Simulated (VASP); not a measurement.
# The band structure of TiO₂, by element

Rutile (TiO₂) (space group P4₂/mnm, No. 136), with a = 4.614 Å and c = 2.962 Å. Calculated in VASP with the rev-vdW-DF2 functional (4 × 4 × 7 k-points). The size of the dots shows how much of each state lies on each element, as shares of the weight projected on atoms.

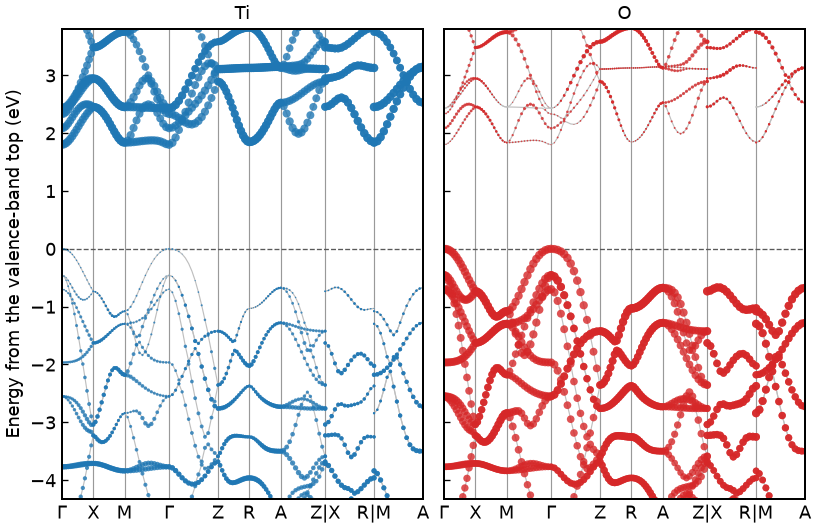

At the valence-band top, at Γ, 95 % of the weight lies on O and 5 % on Ti. At the conduction-band bottom, at Γ, 98 % of the weight lies on Ti and 2 % on O. Both band edges lie at Γ on this path. The smallest gap on the path, 1.80 eV, is a vertical one to within 0.01 eV.

Cost of the run (VASP, SCF and bands, rev-vdW-DF2, TiO2, 6 atoms, k-mesh 4×4×7, cutoff 520 eV): 79 s of wall time on 4 MPI ranks of AMD EPYC 9R45 (Zen 5), shared host.
